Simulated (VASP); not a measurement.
# Co on the Fe site in Fe, part 4 of 4

How easily does Co on the Fe site form in Fe? The host is relaxed first, then a supercell is run with and without the defect. The start is a cell from a database of measured crystal structures.

VASP 6.6.1, plane waves and PAW; the level of theory is named at each step.

Still holding for the runs below: The magnetic state follows from one typed start and may not be the lowest.

So far. Step 4 (Reference Co): The run ended after 9 ionic steps, 0.054 eV below its first step, once forces and stress met EDIFFG = -0.02. Step 4 (Reference Co): Energy at zero smearing: -34.44608 eV.

The database entry behind the starting cell differs from later determinations by our own check (an axis about 0.7 % long against later determinations), so it need not match the best structure at ambient conditions.

## (5) Relaxing the defect

This step: SCAN, spin-polarised from a ferromagnetic start; plane waves and PAW (Co, Fe) (VASP 6.6.1).

System of this step: Fe26Co. The cell holds 27 atoms: 1 Co and 26 Fe. Cell: a = 7.388 Å, b = 7.388 Å, c = 7.388 Å, α = 109.5°, β = 109.5°, γ = 109.5°. It derives from Fe. Nearest the centre at fractional (0.000, 0.000, 0.000): Co1 at 0.00 Å, Fe2 at 2.46 Å, Fe3 at 2.46 Å, Fe4 at 2.46 Å, Fe7 at 2.46 Å, Fe10 at 2.46 Å, Fe14 at 2.46 Å, Fe19 at 2.46 Å.

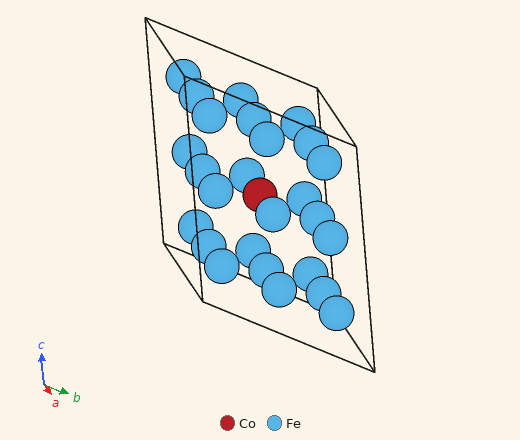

The cell of this step (cobalt red, iron blue).

The host is treated as a metal, since its gap is under 0.3 eV or closed. The run keeps 48 symmetry operations, which cuts the number of k-points but bars distortions that break them. The atoms relax at the host's fixed cell.

File INCAR:

```
SYSTEM = Fe26Co
PREC = Normal
ENCUT = 300
EDIFF = 1E-05
NELM = 120
ISMEAR = 1
SIGMA = 0.2
LREAL = Auto
ALGO = Normal
METAGGA = SCAN
LASPH = .TRUE.
ISPIN = 2
MAGMOM = 2 3 3 3 3 3 3 3 3 3 3 3 3 3 3 3 3 3 3 3 3 3 3 3 3 3 3
LMAXMIX = 4
LORBIT = 11
LWAVE = .FALSE.
LCHARG = .TRUE.
KPAR = 4
IBRION = 2
NSW = 50
ISIF = 2
EDIFFG = -0.03
POTIM = 0.4
MAXMIX = 40
ISYM = 2
```

File POSCAR:

```
Fe26Co
1.0
   -4.2653360262      4.2653360262      4.2653360262
    4.2653360262     -4.2653360262      4.2653360262
    4.2653360262      4.2653360262     -4.2653360262
Co Fe
1 26
Direct
    0.0000000000      0.0000000000      0.0000000000
    0.0000000000      0.0000000000      0.3333333300
    0.0000000000      0.0000000000      0.6666666700
    0.0000000000      0.3333333300      0.0000000000
    0.0000000000      0.3333333300      0.3333333300
    0.0000000000      0.3333333300      0.6666666700
    0.0000000000      0.6666666700      0.0000000000
    0.0000000000      0.6666666700      0.3333333300
    0.0000000000      0.6666666700      0.6666666700
    0.3333333300      0.0000000000      0.0000000000
    0.3333333300      0.0000000000      0.3333333300
    0.3333333300      0.0000000000      0.6666666700
    0.3333333300      0.3333333300      0.0000000000
    0.3333333300      0.3333333300      0.3333333300
    0.3333333300      0.3333333300      0.6666666700
    0.3333333300      0.6666666700      0.0000000000
    0.3333333300      0.6666666700      0.3333333300
    0.3333333300      0.6666666700      0.6666666700
    0.6666666700      0.0000000000      0.0000000000
    0.6666666700      0.0000000000      0.3333333300
    0.6666666700      0.0000000000      0.6666666700
    0.6666666700      0.3333333300      0.0000000000
    0.6666666700      0.3333333300      0.3333333300
    0.6666666700      0.3333333300      0.6666666700
    0.6666666700      0.6666666700      0.0000000000
    0.6666666700      0.6666666700      0.3333333300
    0.6666666700      0.6666666700      0.6666666700
```

File KPOINTS:

```
Automatic mesh
0
Gamma
6 6 6
0 0 0
```

PAW data sets: Co and Fe (PBE family, release 64).

Started as:

```console
$ mpirun -np 4 vasp_std
```

The program printed:

```text
[banner, memory and clock lines left out]
running    4 mpi-ranks, on    1 nodes
 distrk:  each k-point on    1 cores,    4 groups
 distr:  one band on    1 cores,    1 groups

 POSCAR found type information on POSCAR CoFe
 POSCAR found :  2 types and      27 ions
 [... a notice as in an earlier step ...]

 LDA part: xc-table for (None), standard interpolation
 POSCAR, INCAR and KPOINTS ok, starting setup
 FFT: planning ... GRIDC
 FFT: planning ... GRID_SOFT
 FFT: planning ... GRID
 WAVECAR not read
 entering main loop
       N       E                     dE             d eps       ncg     rms          rms(c)
DAV:   1     0.133175185324E+04    0.13318E+04   -0.62164E+04 10880   0.114E+03
DAV:   2    -0.351257935628E+03   -0.16830E+04   -0.15562E+04 10880   0.317E+02
DAV:   3    -0.520412154217E+03   -0.16915E+03   -0.14079E+03 10896   0.130E+02
DAV:   4    -0.526197704863E+03   -0.57856E+01   -0.56693E+01 11940   0.287E+01
DAV:   5    -0.526306657603E+03   -0.10895E+00   -0.10881E+00 15382   0.310E+00    0.644E+01
DAV:   6    -0.491516657410E+03    0.34790E+02   -0.35638E+02 11582   0.987E+01    0.371E+01
DAV:   7    -0.489747905679E+03    0.17688E+01   -0.34641E+01 12042   0.449E+01    0.313E+01
DAV:   8    -0.491707500753E+03   -0.19596E+01   -0.16884E+01 12070   0.523E+01    0.286E+01
DAV:   9    -0.488949310582E+03    0.27582E+01   -0.61046E+00 12478   0.363E+01    0.131E+01
DAV:  10    -0.489558411217E+03   -0.60910E+00   -0.30311E+00 13348   0.256E+01    0.152E+01
DAV:  11    -0.488109385738E+03    0.14490E+01   -0.20546E+00 12958   0.204E+01    0.362E+00
DAV:  12    -0.488237379070E+03   -0.12799E+00   -0.49932E-01 11946   0.458E+00    0.326E+00
DAV:  13    -0.488234173213E+03    0.32059E-02   -0.10235E-01 11902   0.355E+00    0.236E+00
DAV:  14    -0.488233171548E+03    0.10017E-02   -0.57220E-02 12290   0.264E+00    0.137E+00
DAV:  15    -0.488234736556E+03   -0.15650E-02   -0.19672E-02 13008   0.120E+00    0.764E-01
DAV:  16    -0.488236659194E+03   -0.19226E-02   -0.87871E-03 14230   0.685E-01    0.484E-01
DAV:  17    -0.488237369036E+03   -0.70984E-03   -0.40925E-03 13796   0.613E-01    0.273E-01
DAV:  18    -0.488236633878E+03    0.73516E-03   -0.18218E-03 11834   0.286E-01    0.149E-01
DAV:  19    -0.488236781487E+03   -0.14761E-03   -0.37212E-04 13742   0.136E-01    0.923E-02
DAV:  20    -0.488236822194E+03   -0.40707E-04   -0.19110E-04 11584   0.925E-02    0.606E-02
DAV:  21    -0.488236783751E+03    0.38443E-04   -0.41059E-05 11892   0.838E-02    0.238E-02
DAV:  22    -0.488236828814E+03   -0.45063E-04   -0.53122E-05 10934   0.395E-02    0.197E-02
DAV:  23    -0.488236860033E+03   -0.31219E-04   -0.12782E-05  6160   0.209E-02    0.668E-03
DAV:  24    -0.488236874916E+03   -0.14883E-04   -0.15166E-06  5828   0.701E-03    0.482E-03
DAV:  25    -0.488236876698E+03   -0.17821E-05   -0.87029E-07  5792   0.657E-03
   1 F= -.48823688E+03 E0= -.48824336E+03  d E =-.488237E+03  mag=    69.6299
 curvature:   0.00 expect dE= 0.000E+00 dE for cont linesearch  0.000E+00
 trial: gam= 0.00000 g(F)=  0.338E-01 g(S)=  0.000E+00 ort = 0.000E+00 (trialstep = 0.100E+01)
 search vector abs. value=  0.338E-01
 bond charge predicted
       N       E                     dE             d eps       ncg     rms          rms(c)
DAV:   1    -0.488170701505E+03    0.66173E-01   -0.49788E+00 10888   0.480E+00    0.173E+00
DAV:   2    -0.488253838471E+03   -0.83137E-01   -0.18285E-01 12438   0.160E+00    0.791E-01
DAV:   3    -0.488260473669E+03   -0.66352E-02   -0.14069E-02 12856   0.423E-01    0.259E-01
DAV:   4    -0.488260257944E+03    0.21573E-03   -0.14156E-03 12786   0.190E-01    0.213E-01
DAV:   5    -0.488260151102E+03    0.10684E-03   -0.47226E-04 18062   0.250E-01    0.753E-02
DAV:   6    -0.488260144805E+03    0.62975E-05   -0.30128E-04 15246   0.108E-01    0.620E-02
DAV:   7    -0.488260243216E+03   -0.98411E-04   -0.60474E-05 11242   0.459E-02    0.316E-02
DAV:   8    -0.488260257051E+03   -0.13835E-04   -0.75013E-06  5934   0.159E-02    0.184E-02
DAV:   9    -0.488260304655E+03   -0.47604E-04   -0.33999E-06  5842   0.129E-02    0.969E-03
DAV:  10    -0.488260344592E+03   -0.39937E-04   -0.21991E-06  5780   0.810E-03    0.591E-03
DAV:  11    -0.488260340844E+03    0.37490E-05   -0.11537E-06  5756   0.571E-03
   2 F= -.48826034E+03 E0= -.48826663E+03  d E =-.234641E-01  mag=    69.6418
[...]
3 F= -.48826215E+03 E0= -.48826837E+03  d E =-.252741E-01  mag=    69.6468
 curvature:  -0.68 expect dE=-0.406E-03 dE for cont linesearch -0.188E-07
 trial: gam= 0.01676 g(F)=  0.598E-03 g(S)=  0.000E+00 ort = 0.306E-04 (trialstep = 0.107E+01)
 search vector abs. value=  0.608E-03
 bond charge predicted
       N       E                     dE             d eps       ncg     rms          rms(c)
DAV:   1    -0.488260750038E+03    0.14021E-02   -0.10387E-01 10940   0.700E-01    0.256E-01
DAV:   2    -0.488262281008E+03   -0.15310E-02   -0.37816E-03 14806   0.325E-01    0.185E-01
DAV:   3    -0.488262644807E+03   -0.36380E-03   -0.50428E-04 14178   0.159E-01    0.507E-02
DAV:   4    -0.488262765484E+03   -0.12068E-03   -0.40057E-05 11444   0.650E-02    0.510E-02
DAV:   5    -0.488262813301E+03   -0.47817E-04   -0.25280E-05  8674   0.540E-02    0.139E-02
DAV:   6    -0.488262820933E+03   -0.76324E-05   -0.86712E-06  5730   0.217E-02
   4 F= -.48826282E+03 E0= -.48826911E+03  d E =-.670112E-03  mag=    69.6471
 trial-energy change:   -0.000670  1 .order   -0.000419   -0.000639   -0.000200
 step:   1.1706(harm=  1.5556)  dis= 0.00091  next Energy=  -488.262831 (dE=-0.680E-03)
 reached required accuracy - stopping structural energy minimisation
```

The job ended after 12 min (4 MPI ranks of Intel Xeon 6975P-C (Granite Rapids), shared host; peak memory 2.3 GiB).

OUTCAR, selected parts (step 5):

```text
   NELECT =     217.0000    total number of electrons

 E-fermi :   5.7121

 spin component 1
 k-point     1 :       0.0000    0.0000    0.0000
  band No.  band energies     occupation
    ...
    144       4.7961      1.00000
    145       4.7962      1.00000
    146       4.8214      1.00000
    147       4.8322      1.00000
    148       4.8322      1.00000
    149       8.3610     -0.00000
    150       8.3873     -0.00000
    151       8.3873     -0.00000
    152       8.4511     -0.00000
    153       8.4512     -0.00000
    ...

 k-point     2 :       0.1667    0.0000    0.0000
  band No.  band energies     occupation
    ...
    144       5.1576      1.00031
    145       5.2108      1.00113
    146       5.2411      1.00216
    147       5.2523      1.00271
    148       5.2641      1.00341
    149       7.2816     -0.00000
    150       7.2838     -0.00000
    151       8.5184     -0.00000
    152       8.5873     -0.00000
    153       9.8220      0.00000
    ...

  Total       -1.1885235     -1.1885235     -1.1885235     -0.0000000      0.0000000      0.0000000
  in kB       -6.1347744     -6.1347744     -6.1347744     -0.0000000      0.0000000      0.0000000
  external PRESSURE =      -6.1347744 kB  Pullay stress =       0.0000000 kB

 POSITION                                       TOTAL-FORCE (eV/Angst)
 -----------------------------------------------------------------------------------
      0.00000      0.00000     -0.00000        -0.000000      0.000000     -0.000000
      1.41863      1.41863     -1.41863         0.004118      0.004118     -0.004118
      7.11204     -1.41863      1.41863        -0.004118     -0.004118      0.004118
      1.41863     -1.41863      1.41863         0.004118     -0.004118      0.004118
      2.86114      0.00000      0.00000        -0.011520      0.000000     -0.000000
      4.26534      1.41798     -1.41798        -0.000000     -0.012335      0.012335
     -1.41863      1.41863      7.11204        -0.004118      0.004118     -0.004118
      4.26534     -1.41798      1.41798        -0.000000      0.012335     -0.012335
      5.66953      0.00000      0.00000         0.011520      0.000000     -0.000000
     -1.41863      1.41863      1.41863        -0.004118      0.004118      0.004118
      0.00000      2.86114      0.00000        -0.000000     -0.011520     -0.000000
      5.68331      0.00000      2.84736        -0.012335      0.000000      0.012335
      0.00000      0.00000      2.86114        -0.000000      0.000000     -0.011520
      1.41863      1.41863      1.41863         0.004118      0.004118      0.004118
      2.84736      2.84736     -0.00000         0.012335      0.012335     -0.000000
      5.68331      2.84736      0.00000        -0.012335      0.012335     -0.000000
      2.84736     -0.00000      2.84736         0.012335      0.000000      0.012335
      4.26534      1.41798      1.41798         0.000000     -0.012335     -0.012335
      5.68396      2.84671      2.84671         0.004118     -0.004118     -0.004118
     -1.41798      4.26534      1.41798         0.012335      0.000000     -0.012335
      0.00000      5.66953      0.00000        -0.000000      0.011520     -0.000000
     -1.41798      1.41798      4.26534         0.012335     -0.012335     -0.000000
     -0.00000      2.84736      2.84736        -0.000000      0.012335      0.012335
      1.41798      4.26534      1.41798        -0.012335      0.000000     -0.012335
[...]
-----------------------------------------------------------------------------------
    total drift:                               -0.000000     -0.000000      0.000000

  FREE ENERGIE OF THE ION-ELECTRON SYSTEM (eV)
  ---------------------------------------------------
  free  energy   TOTEN  =      -488.2628209332 eV

  energy  without entropy=     -488.2816818047  energy(sigma->0) =     -488.26910789

 magnetization (x)
# of ion       s       p       d       tot
------------------------------------------
    1       -0.028  -0.088   1.909   1.793
    2       -0.016  -0.084   2.767   2.667
    3       -0.016  -0.084   2.767   2.667
    4       -0.016  -0.084   2.767   2.667
    5       -0.017  -0.083   2.699   2.599
    6       -0.018  -0.084   2.716   2.614
    7       -0.016  -0.084   2.767   2.667
    8       -0.018  -0.084   2.716   2.614
    9       -0.017  -0.083   2.699   2.599
   10       -0.016  -0.084   2.767   2.667
   11       -0.017  -0.083   2.699   2.599
   12       -0.018  -0.084   2.716   2.614
   13       -0.017  -0.083   2.699   2.599
   14       -0.016  -0.084   2.767   2.667
   15       -0.018  -0.084   2.716   2.614
   16       -0.018  -0.084   2.716   2.614
   17       -0.018  -0.084   2.716   2.614
   18       -0.018  -0.084   2.716   2.614
   19       -0.016  -0.084   2.767   2.667
   20       -0.018  -0.084   2.716   2.614
   21       -0.017  -0.083   2.699   2.599
   22       -0.018  -0.084   2.716   2.614
   23       -0.018  -0.084   2.716   2.614
[...]
--------------------------------------------------
tot         -0.476  -2.268  72.837  70.094

[... 9 parts as in an earlier step ...]

[... 14 further parts left out ...]
```

The steps of the relaxation:

```
step  energy less that of the first step (eV)  largest force (eV/Å)
   1                                   0.0000                0.3266
   2                                  -0.0235                0.1216
   3                                  -0.0253                0.0371
   4                                  -0.0259                0.0174
```

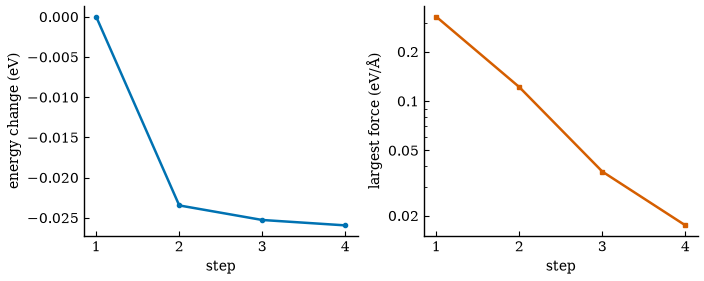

Energy and largest force along the relaxation.

The atoms that moved most (Å):

```
atom      dx      dy      dz  length
 Fe5   0.018   0.000   0.000   0.018
Fe11   0.000   0.018   0.000   0.018
Fe13   0.000   0.000   0.018   0.018
 Fe9  -0.018   0.000   0.000   0.018
Fe25   0.000   0.000  -0.018   0.018
Fe21   0.000  -0.018   0.000   0.018
Fe14  -0.003  -0.003  -0.003   0.005
Fe27   0.003   0.003   0.003   0.005
```

Final coordinates:

```xyz
27
Lattice="-4.2653 4.2653 4.2653 4.2653 -4.2653 4.2653 4.2653 4.2653 -4.2653" Properties=species:S:1:pos:R:3 pbc="T T T"
Co    0.0000    0.0000    0.0000
Fe    1.4186    1.4186   -1.4186
Fe    2.8467    2.8467   -2.8467
Fe    1.4186   -1.4186    1.4186
Fe    2.8611    0.0000    0.0000
Fe    4.2653    1.4180   -1.4180
Fe    2.8467   -2.8467    2.8467
Fe    4.2653   -1.4180    1.4180
Fe    5.6695    0.0000    0.0000
Fe   -1.4186    1.4186    1.4186
Fe    0.0000    2.8611    0.0000
Fe    1.4180    4.2653   -1.4180
Fe    0.0000    0.0000    2.8611
Fe    1.4186    1.4186    1.4186
Fe    2.8474    2.8474    0.0000
Fe    1.4180   -1.4180    4.2653
Fe    2.8474    0.0000    2.8474
Fe    4.2653    1.4180    1.4180
Fe   -2.8467    2.8467    2.8467
Fe   -1.4180    4.2653    1.4180
Fe    0.0000    5.6695    0.0000
Fe   -1.4180    1.4180    4.2653
Fe    0.0000    2.8474    2.8474
Fe    1.4180    4.2653    1.4180
Fe    0.0000    0.0000    5.6695
Fe    1.4180    1.4180    4.2653
Fe    2.8467    2.8467    2.8467
```

Numbers from this step:

```
electronic cycles                                 : 46
electrons                                         : 217
free energy (TOTEN)                               : -488.2628 eV
energy at zero smearing                           : -488.2691 eV
Fermi energy                                      : 5.712 eV
moment of the cell, from the last line of the log : 69.65 μB
```

Spin moment in the PAW sphere by element, in μB:

```
element  atoms  mean  spread (r.m.s.)  least  largest
     Co      1  1.79             0.00   1.79     1.79
     Fe     26  2.63             0.03   2.60     2.67
```

The atoms nearest the centre:

```
atom  distance (Å)  spin moment in the PAW sphere (μB)
 Co1          0.00                                1.79
 Fe2          2.46                                2.67
 Fe3          2.46                                2.67
 Fe4          2.46                                2.67
 Fe7          2.46                                2.67
Fe10          2.46                                2.67
Fe14          2.46                                2.67
Fe19          2.46                                2.67
Fe27          2.46                                2.67
Fe25          2.86                                2.60
Fe21          2.86                                2.60
 Fe9          2.86                                2.60
Fe13          2.86                                2.60
Fe11          2.86                                2.60
```

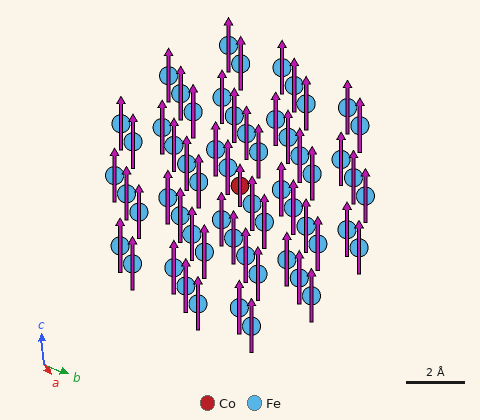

Spin moment in the PAW sphere as arrows, the longest 2.67 μB. Up and down stand for the sign. Atoms within 5 Å of the centre. Arrows give size and sign along the axis of quantisation, drawn up and down the page.

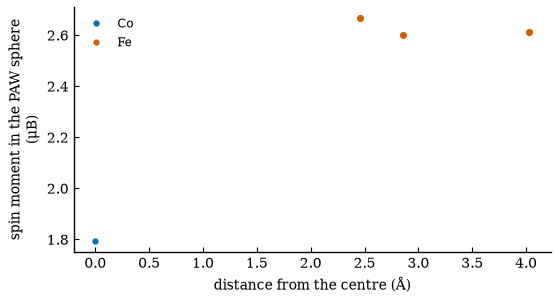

Spin moment in the PAW sphere against distance from the centre.

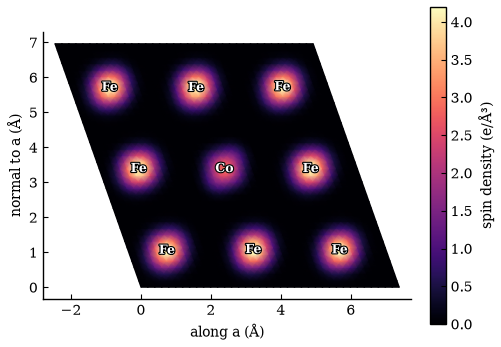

Spin density in the ac plane at fractional y = 0.000, through the centre, with atoms of Co and Fe within 0.45 Å of it.

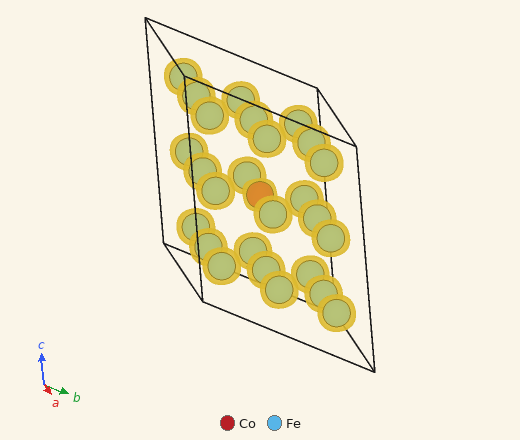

Surface of spin density = 0.81 e/Å³, which holds about 70 % of the integral of its size.

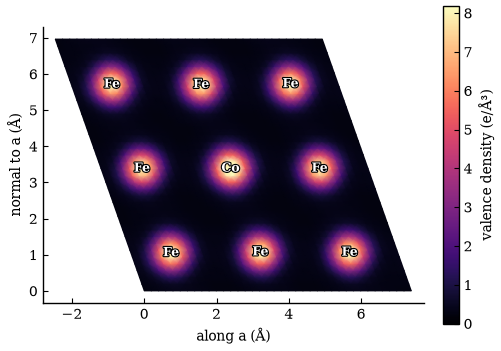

Valence density in the ac plane at fractional y = 0.000, through the centre, with atoms of Co and Fe within 0.45 Å of it. It is the smooth field of the valence electrons, not physical close to the nuclei.

The run ended after 4 ionic steps, 0.026 eV below its first step, once the forces on the free atoms met EDIFFG = -0.03.

The 8 first neighbours (Fe) lie 2.46 Å from the site in the perfect crystal and 2.46 Å on average after the relaxation (-0.2 %).

## (6) Formation energies

This step: point defect, SCAN; plane waves and PAW (VASP 6.6.1).

This step runs nothing: it gathers the runs above.

This step gave:

```yaml
formation_energy_of_the_neutral_defect: -0.6257 eV
```

Formation energy:

```
formation energy (eV)  largest move (Å)
              -0.6257           0.01758
```

E_f is E(defect cell) less E(perfect cell), corrected for the atoms exchanged with their references.

References, in eV an atom: Co -17.223 (crystal P6_3/mmc) and Fe -18.093 (the host). They were run at the supercell's cutoff and functional, without U, and count both elements from their own phases.

## (7) What came out

```json
{
  "formation energy at charge 0": "-0.626 eV"
}
```

In words: Co on the Fe site costs -0.63 eV, with every exchanged atom at the energy of its element. The 8 first neighbours (Fe) lie 2.46 Å from the site in the perfect crystal and 2.46 Å on average after the relaxation (-0.2 %). The neutral formation energy is negative against the pure elements. These references then lie outside the range where the host is stable, or the host takes the defect up of itself. With metallic smearing the value can move by tenths of an eV with the k mesh. The supercell of 27 atoms is small, so interactions between images remain.

[Lines on the potential files, build, host, timing and source positions are cut from VASP's logs without a mark.]

[Logs are printed without paths, hosts, clocks, repeated set-up lines and the standing remarks that a program may print on its own settings, such as how far it seeks lower states.]

[Hosts, paths, dates, database ids (printed as entryN), source tags and the programs' standing remarks are cut or masked in the printed files.]

[Runs that stopped without an error message from VASP are left out.]

[In band tables of VASP the shares of atoms and orbitals are scaled to a sum of 1 inside the atoms' spheres.]
